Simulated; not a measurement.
# C6H9FO3Ti: one molecule under many settings

How do the results and run time of C6H9FO3Ti respond when the settings are drawn wide?

Program: an electronic-structure code, Gaussian basis. Level of theory: the settings change from run to run. These are calculated values, not measurements.

### 1 The geometry

The geometry comes from an earlier relaxation with PBE0-D4 in a triple-zeta def2 set; it is a stationary point, not always the lowest conformer.

SMILES `C[O][Ti]1234([OH])([OH])[C@@H]5[C@H]1[C@H]2[C@@]3(F)[C@@H]54`, 20 atoms, charge 0, spin multiplicity 1.

Atoms are counted from 1 here; the program's logs count them from 0.

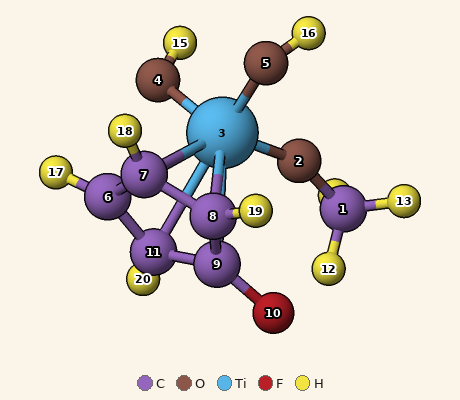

The structure; carbon purple, oxygen brown, titanium blue, fluorine red, hydrogen yellow; atoms are numbered from 1 in the order of the file.

### 2 PBE-QIDH/def2-TZVP

This run has atoms shaken by 0.08 Å, density fitting with def2-universal-jkfit.

in.yaml

```yaml
crystal:
  periodic: [false, false, false]
  atoms:
    - {symbol: C, position_ang: [-1.854395, -0.859552, 1.919499]}
    - {symbol: O, position_ang: [-1.162893, 0.103017, 1.152303]}
    - {symbol: Ti, position_ang: [0.053893, 0.666565, 0.278029]}
    - {symbol: O, position_ang: [1.190988, 1.393143, 1.264511]}
    - {symbol: O, position_ang: [-0.936429, 2.197169, -0.887158]}
    - {symbol: C, position_ang: [2.073730, -0.033178, -0.664593]}
    - {symbol: C, position_ang: [1.322605, 0.457477, -1.794317]}
    - {symbol: C, position_ang: [0.191228, -0.415429, -1.815941]}
    - {symbol: C, position_ang: [0.231771, -1.308026, -1.150635]}
    - {symbol: F, position_ang: [-0.678521, -2.375226, -0.853969]}
    - {symbol: C, position_ang: [1.345368, -1.088051, -0.085664]}
    - {symbol: H, position_ang: [-1.463292, -1.865213, 1.305976]}
    - {symbol: H, position_ang: [-2.974443, -0.845484, 1.606068]}
    - {symbol: H, position_ang: [-1.804068, -0.718761, 2.904682]}
    - {symbol: H, position_ang: [0.711164, 2.201934, 2.004312]}
    - {symbol: H, position_ang: [-1.675616, 2.503371, -0.441021]}
    - {symbol: H, position_ang: [3.017454, 0.397789, -0.468551]}
    - {symbol: H, position_ang: [1.619692, 1.218047, -2.461448]}
    - {symbol: H, position_ang: [-0.556761, -0.139726, -2.757295]}
    - {symbol: H, position_ang: [1.492749, -1.729084, 0.623641]}
basis:
  gaussian: {orbitals: def2-TZVP, fitting: {mean_field: def2-universal-jkfit}}
hamiltonian: {xc: {name: PBE-QIDH}}
output: {forces: true}
```

Run with:

```bash
$ dft run in.yaml --threads 4 --pin off --events-out ev --progress --plain --max-ram 46080MiB --backend cuda --devices 0, --max-vram 37GiB
```

Output:

```text
Functional definition: PBE-QIDH
  name "PBE-QIDH"
  cite "Brémond, Sancho-García, Pérez-Jiménez & Adamo, J. Chem. Phys. 141, 031101 (2014) doi:10.1063/1.4890314"
  cite "Perdew, Burke & Ernzerhof, Phys. Rev. Lett. 77, 3865 (1996) doi:10.1103/PhysRevLett.77.3865"
  parameter a = 3^(-1/3)
  parameter c = 1/3
  exchange = (1 - a)*pbe_x + a*exact_x
  correlation = (1 - c)*pbe_c + c*(mp2_os + mp2_ss)
1184 factors; integrals over basis functions are off by at most 1.6e0 eV
mean field evaluation 1: about -38276.8727 eV, gradient 9.1e1 eV
mean field evaluation 2: about -38276.8723 eV, gradient 9.1e1 eV
mean field evaluation 4: about -38290.8627 eV, gradient 2.5e1 eV
mean field evaluation 8: about -38292.1153 eV, gradient 2.2e-1 eV
mean field evaluation 16: about -38292.1156 eV, gradient 5.8e-4 eV
mean field -38292.11560056 eV, -1407.2092929923 hartree, gradient 4.9e-6 eV, S^2 0.000000; 0 other end points of the search recorded, 0 dependent functions left out
15 core orbitals not correlated: weight in the atoms' cores, before any rotation towards them, 1.000 or more for the frozen orbitals, at most 0.000 for the correlated occupied ones
reference -38292.11561804 eV, -1407.2092936349 hartree; 35, 35 occupied and 359, 359 virtual orbitals, 1184 factors
second order -73.04051793 eV of doubles, -0.00000000 eV of singles
the calculation of the forces begins
Total energy: -38316.46245736 eV, -1408.1040234767 hartree
Atom 0 at    -1.854395    -0.859552     1.919499 Å, force    -1.823089    -3.044928    -8.146156 eV/Å
Atom 1 at    -1.162893     0.103017     1.152303 Å, force    -5.235513    -2.557980     4.973162 eV/Å
Atom 2 at     0.053893     0.666565     0.278029 Å, force     0.610767     3.458996    -9.024427 eV/Å
Atom 3 at     1.190988     1.393143     1.264511 Å, force     0.829109     6.500537     7.161409 eV/Å
Atom 4 at    -0.936429     2.197169    -0.887158 Å, force     3.427355    -2.793144     0.173740 eV/Å
Atom 5 at     2.073730    -0.033178    -0.664593 Å, force    -0.759481     0.265668    -2.699974 eV/Å
Atom 6 at     1.322605     0.457477    -1.794317 Å, force     1.394483    -1.855331     3.707961 eV/Å
Atom 7 at     0.191228    -0.415429    -1.815941 Å, force    -4.335124    20.400983   -21.404960 eV/Å
Atom 8 at     0.231771    -1.308026    -1.150635 Å, force     1.412718   -20.761816    19.702443 eV/Å
Atom 9 at    -0.678521    -2.375226    -0.853969 Å, force     1.505449     2.317834    -1.163202 eV/Å
Atom 10 at     1.345368    -1.088051    -0.085664 Å, force    -2.363480     2.471642    -6.170314 eV/Å
Atom 11 at    -1.463292    -1.865213     1.305976 Å, force    -1.080074     2.074287     2.955232 eV/Å
Atom 12 at    -2.974443    -0.845484     1.606068 Å, force     1.841469     0.235105     0.649499 eV/Å
Atom 13 at    -1.804068    -0.718761     2.904682 Å, force     0.929609     0.155927     3.875278 eV/Å
Atom 14 at     0.711164     2.201934     2.004312 Å, force     2.344972    -3.933199    -3.552813 eV/Å
Atom 15 at    -1.675616     2.503371    -0.441021 Å, force    -2.072108     0.816857     1.292204 eV/Å
Atom 16 at     3.017454     0.397789    -0.468551 Å, force     0.630746     0.157315     0.944454 eV/Å
Atom 17 at     1.619692     1.218047    -2.461448 Å, force    -0.233359     0.690436    -0.409099 eV/Å
Atom 18 at    -0.556761    -0.139726    -2.757295 Å, force     1.644373    -1.114108     2.986606 eV/Å
Atom 19 at     1.492749    -1.729084     0.623641 Å, force     1.331179    -3.485081     4.148956 eV/Å
Dipole moment:    -0.040135    -0.165939     0.708294 e Å
```

It took 6 s on 1 × H100 (card shared with other runs) with 4 threads of AMD EPYC 7R13, shared host; peak host memory 2 GiB.

Largest force 29.886 eV/Å, dipole 3.50 D.

### 3 SVWN5/def2-SVPD

Set apart from the defaults: charge -1, multiplicity 2.

in.yaml

```yaml
crystal:
  periodic: [false, false, false]
  atoms:
    - {symbol: C, position_ang: [-1.915105, -0.949471, 1.800849]}
    - {symbol: O, position_ang: [-1.245262, 0.061519, 1.124360]}
    - {symbol: Ti, position_ang: [0.006612, 0.818250, 0.115216]}
    - {symbol: O, position_ang: [1.101986, 1.660336, 1.328547]}
    - {symbol: O, position_ang: [-0.901269, 2.120388, -0.802960]}
    - {symbol: C, position_ang: [2.073077, -0.021074, -0.692991]}
    - {symbol: C, position_ang: [1.355164, 0.480911, -1.791979]}
    - {symbol: C, position_ang: [0.207336, -0.326161, -1.984313]}
    - {symbol: C, position_ang: [0.256840, -1.322758, -1.001989]}
    - {symbol: F, position_ang: [-0.645251, -2.288466, -0.852346]}
    - {symbol: C, position_ang: [1.380087, -1.139977, -0.178599]}
    - {symbol: H, position_ang: [-1.577693, -1.936805, 1.471274]}
    - {symbol: H, position_ang: [-2.992137, -0.874105, 1.617147]}
    - {symbol: H, position_ang: [-1.739654, -0.860020, 2.878445]}
    - {symbol: H, position_ang: [0.689053, 2.181717, 2.021532]}
    - {symbol: H, position_ang: [-1.674216, 2.527454, -0.405401]}
    - {symbol: H, position_ang: [2.957188, 0.417701, -0.258714]}
    - {symbol: H, position_ang: [1.597379, 1.364968, -2.361657]}
    - {symbol: H, position_ang: [-0.575235, -0.183719, -2.712355]}
    - {symbol: H, position_ang: [1.641099, -1.730678, 0.685936]}
basis:
  gaussian: {orbitals: def2-SVPD}
total_charge: -1
magnetization: {spin_polarized: true, initial_magnetization: 1}
hamiltonian: {xc: {name: SVWN5}}
output: {forces: true}
```

Same command.

Output:

```text
Functional definition: SVWN5
  name "SVWN5"
  cite "Dirac, Proc. Camb. Phil. Soc. 26, 376 (1930) doi:10.1017/S0305004100016108"
  cite "Slater, Phys. Rev. 81, 385 (1951) doi:10.1103/PhysRev.81.385"
  cite "Vosko, Wilk & Nusair, Can. J. Phys. 58, 1200 (1980) doi:10.1139/p80-159"
  exchange = slater_x
  correlation = vwn5_c
2706 factors; their error is unknown
mean field evaluation 1: about -38133.4191 eV, gradient 7.9e1 eV
mean field evaluation 2: about -37727.2061 eV, gradient 3.2e2 eV
mean field evaluation 4: about -38115.3786 eV, gradient 1.2e2 eV
mean field evaluation 8: about -38160.1538 eV, gradient 2.0e0 eV
mean field evaluation 16: about -38160.1949 eV, gradient 2.3e-3 eV
mean field evaluation 32: about -38159.9400 eV, gradient 5.5e0 eV
mean field evaluation 64: about -38159.8913 eV, gradient 3.1e0 eV
mean field -38160.19488926 eV, -1402.3612962712 hartree, gradient 4.5e-6 eV, S^2 0.751386; 10 other end points of the search recorded, 0 dependent functions left out
the calculation of the forces begins
reference -38160.19496858 eV, -1402.3612991863 hartree; 51, 50 occupied and 267, 268 virtual orbitals, 2706 factors
Total energy: -38160.19496858 eV, -1402.3612991863 hartree
Atom 0 at    -1.915105    -0.949471     1.800849 Å, force     0.642632     1.176056    -0.757094 eV/Å
Atom 1 at    -1.245262     0.061519     1.124360 Å, force    -1.233333    -0.551576     0.603614 eV/Å
Atom 2 at     0.006612     0.818250     0.115216 Å, force     1.137234    -0.526756    -0.693565 eV/Å
Atom 3 at     1.101986     1.660336     1.328547 Å, force     0.586088    -0.214971    -0.431382 eV/Å
Atom 4 at    -0.901269     2.120388    -0.802960 Å, force     0.671076    -0.353884    -0.460032 eV/Å
Atom 5 at     2.073077    -0.021074    -0.692991 Å, force    -0.501317    -0.209265    -0.146475 eV/Å
Atom 6 at     1.355164     0.480911    -1.791979 Å, force    -0.069893    -0.345730    -0.001299 eV/Å
Atom 7 at     0.207336    -0.326161    -1.984313 Å, force     0.359596    -0.029529     0.209245 eV/Å
Atom 8 at     0.256840    -1.322758    -1.001989 Å, force     0.114651     0.291891     0.074617 eV/Å
Atom 9 at    -0.645251    -2.288466    -0.852346 Å, force    -0.284829    -0.261138     0.084424 eV/Å
Atom 10 at     1.380087    -1.139977    -0.178599 Å, force     0.136672    -0.128139    -0.157142 eV/Å
Atom 11 at    -1.577693    -1.936805     1.471274 Å, force     0.272291    -0.757875    -0.249033 eV/Å
Atom 12 at    -2.992137    -0.874105     1.617147 Å, force    -0.630607    -0.004436    -0.051669 eV/Å
Atom 13 at    -1.739654    -0.860020     2.878445 Å, force     0.095405     0.030480     0.686410 eV/Å
Atom 14 at     0.689053     2.181717     2.021532 Å, force    -0.418260     0.542692     0.622224 eV/Å
Atom 15 at    -1.674216     2.527454    -0.405401 Å, force    -1.171540     0.729141     0.611523 eV/Å
Atom 16 at     2.957188     0.417701    -0.258714 Å, force     0.516093     0.318235     0.315473 eV/Å
Atom 17 at     1.597379     1.364968    -2.361657 Å, force     0.127256     0.552404    -0.344406 eV/Å
Atom 18 at    -0.575235    -0.183719    -2.712355 Å, force    -0.504050     0.114809    -0.419441 eV/Å
Atom 19 at     1.641099    -1.730678     0.685936 Å, force     0.154837    -0.372408     0.504005 eV/Å
Dipole moment:     0.279265    -0.943142    -0.361825 e Å
```

It took 9.5 s on 1 × H100 (card shared with other runs) with 4 threads of AMD EPYC 7R13, shared host; peak host memory 1.1 GiB.

Largest force 1.539 eV/Å, ⟨S²⟩ 0.751.

### 4 RPBE/cc-pVTZ

Edit in.yaml of step 3 so:

```diff
@@ -24,6 +24,4 @@
 basis:
-  gaussian: {orbitals: def2-SVPD}
-total_charge: -1
-magnetization: {spin_polarized: true, initial_magnetization: 1}
-hamiltonian: {xc: {name: SVWN5}}
+  gaussian: {orbitals: cc-pVTZ}
+hamiltonian: {xc: {name: RPBE}}
 output: {forces: true}
```

Launched as before.

Output:

```text
Functional definition: RPBE
  name "RPBE"
  cite "Hammer, Hansen & Nørskov, Phys. Rev. B 59, 7413 (1999) doi:10.1103/PhysRevB.59.7413"
  cite "Perdew, Burke & Ernzerhof, Phys. Rev. Lett. 77, 3865 (1996) doi:10.1103/PhysRevLett.77.3865"
  parameter kappa = 0.804
  parameter beta = 0.06672455060314922
  exchange = rpbe_x(kappa = kappa, mu = beta*pi^2/3)
  correlation = pbe_c(beta = beta)
2678 factors; their error is unknown
mean field evaluation 1: about -38320.5565 eV, gradient 1.3e2 eV
mean field evaluation 2: about -37879.2855 eV, gradient 5.4e2 eV
mean field evaluation 4: about -38310.0125 eV, gradient 1.7e2 eV
mean field evaluation 8: about -38350.7719 eV, gradient 4.2e-1 eV
mean field -38350.77211522 eV, -1409.3648801473 hartree, gradient 2.3e-5 eV, S^2 0.000000; 0 other end points of the search recorded, 0 dependent functions left out
the calculation of the forces begins
reference -38350.77220510 eV, -1409.3648834504 hartree; 50, 50 occupied and 444, 444 virtual orbitals, 2678 factors
Total energy: -38350.77220510 eV, -1409.3648834504 hartree
Atom 0 at    -1.915105    -0.949471     1.800849 Å, force    -0.210905    -0.304864     0.215186 eV/Å
Atom 1 at    -1.245262     0.061519     1.124360 Å, force    -0.269317     0.174224     0.162139 eV/Å
Atom 2 at     0.006612     0.818250     0.115216 Å, force     0.166728    -0.092271    -0.199518 eV/Å
Atom 3 at     1.101986     1.660336     1.328547 Å, force     0.711513     0.137758     0.230517 eV/Å
Atom 4 at    -0.901269     2.120388    -0.802960 Å, force    -0.031775     0.426827    -0.630331 eV/Å
Atom 5 at     2.073077    -0.021074    -0.692991 Å, force     0.592926     0.078722     0.122632 eV/Å
Atom 6 at     1.355164     0.480911    -1.791979 Å, force     0.217243     0.335767    -0.467918 eV/Å
Atom 7 at     0.207336    -0.326161    -1.984313 Å, force    -0.276948     0.055686    -0.564700 eV/Å
Atom 8 at     0.256840    -1.322758    -1.001989 Å, force     0.186842    -0.012654    -0.104636 eV/Å
Atom 9 at    -0.645251    -2.288466    -0.852346 Å, force    -0.725807    -0.821061     0.074632 eV/Å
Atom 10 at     1.380087    -1.139977    -0.178599 Å, force     0.320262    -0.384248     0.372160 eV/Å
Atom 11 at    -1.577693    -1.936805     1.471274 Å, force     0.047446    -0.258668    -0.035610 eV/Å
Atom 12 at    -2.992137    -0.874105     1.617147 Å, force    -0.302687    -0.004916    -0.023642 eV/Å
Atom 13 at    -1.739654    -0.860020     2.878445 Å, force     0.025100    -0.000471     0.303809 eV/Å
Atom 14 at     0.689053     2.181717     2.021532 Å, force    -0.224659     0.276411     0.366798 eV/Å
Atom 15 at    -1.674216     2.527454    -0.405401 Å, force    -0.413073     0.209089     0.216162 eV/Å
Atom 16 at     2.957188     0.417701    -0.258714 Å, force     0.222756     0.091862     0.088179 eV/Å
Atom 17 at     1.597379     1.364968    -2.361657 Å, force     0.067710     0.207901    -0.145419 eV/Å
Atom 18 at    -0.575235    -0.183719    -2.712355 Å, force    -0.176500     0.029297    -0.184985 eV/Å
Atom 19 at     1.641099    -1.730678     0.685936 Å, force     0.073145    -0.144391     0.204544 eV/Å
Dipole moment:    -0.242765    -0.063300     0.265591 e Å
```

Wall time 4.2 s (1 × H100 (card shared with other runs) with 4 threads of AMD EPYC 7R13, shared host); peak host memory 1.1 GiB.

Largest force 1.098 eV/Å, dipole 1.75 D.

### 5 MP2/def2-TZVPP

Options: coordinates scaled by 1.05, correlated electrons set to outside_noble_gas.

in.yaml

```yaml
crystal:
  periodic: [false, false, false]
  atoms:
    - {symbol: C, position_ang: [-2.010860, -0.996944, 1.890892]}
    - {symbol: O, position_ang: [-1.307525, 0.064595, 1.180578]}
    - {symbol: Ti, position_ang: [0.006943, 0.859163, 0.120976]}
    - {symbol: O, position_ang: [1.157086, 1.743353, 1.394975]}
    - {symbol: O, position_ang: [-0.946333, 2.226407, -0.843108]}
    - {symbol: C, position_ang: [2.176731, -0.022128, -0.727640]}
    - {symbol: C, position_ang: [1.422922, 0.504957, -1.881578]}
    - {symbol: C, position_ang: [0.217703, -0.342470, -2.083529]}
    - {symbol: C, position_ang: [0.269682, -1.388896, -1.052089]}
    - {symbol: F, position_ang: [-0.677514, -2.402890, -0.894963]}
    - {symbol: C, position_ang: [1.449092, -1.196976, -0.187529]}
    - {symbol: H, position_ang: [-1.656577, -2.033645, 1.544838]}
    - {symbol: H, position_ang: [-3.141744, -0.917810, 1.698004]}
    - {symbol: H, position_ang: [-1.826637, -0.903021, 3.022367]}
    - {symbol: H, position_ang: [0.723505, 2.290802, 2.122608]}
    - {symbol: H, position_ang: [-1.757926, 2.653827, -0.425672]}
    - {symbol: H, position_ang: [3.105048, 0.438586, -0.271650]}
    - {symbol: H, position_ang: [1.677248, 1.433217, -2.479739]}
    - {symbol: H, position_ang: [-0.603996, -0.192905, -2.847973]}
    - {symbol: H, position_ang: [1.723154, -1.817212, 0.720233]}
basis:
  gaussian: {orbitals: def2-TZVPP}
hamiltonian: {xc: {name: HF}}
correlation: {method: mp2, electrons: outside_noble_gas}
```

Same command.

Output:

```text
Functional definition: HF
  name "HF"
  cite "Fock, Z. Phys. 61, 126 (1930) doi:10.1007/BF01340294"
  parent pbe
  exchange = exact_x
  correlation = 0
3145 factors; integrals over basis functions are off by at most 1.0e-3 eV
mean field evaluation 1: about -38222.0782 eV, gradient 8.2e1 eV
mean field evaluation 2: about -38222.6430 eV, gradient 8.2e1 eV
mean field evaluation 4: about -38235.7204 eV, gradient 1.6e1 eV
mean field evaluation 8: about -38236.3543 eV, gradient 1.2e0 eV
mean field evaluation 16: about -38236.3604 eV, gradient 3.0e-6 eV
mean field -38236.36039062 eV, -1405.1603268194 hartree, gradient 2.9e-6 eV, S^2 0.000000; 0 other end points of the search recorded, 0 dependent functions left out
19 core orbitals not correlated: weight in the atoms' cores, before any rotation towards them, 0.996 or more for the frozen orbitals, at most 0.002 for the correlated occupied ones
reference -38236.36039062 eV, -1405.1603268194 hartree; 31, 31 occupied and 450, 450 virtual orbitals, 3145 factors
second order -58.69465763 eV of doubles, -0.00000000 eV of singles
Total energy: -38295.05504825 eV, -1407.3173157026 hartree
```

It took 3.2 s on 1 × H100 (card shared with other runs) with 4 threads of AMD EPYC 7R13, shared host; peak host memory 1.1 GiB.

(Continued in part 2 of 2.)
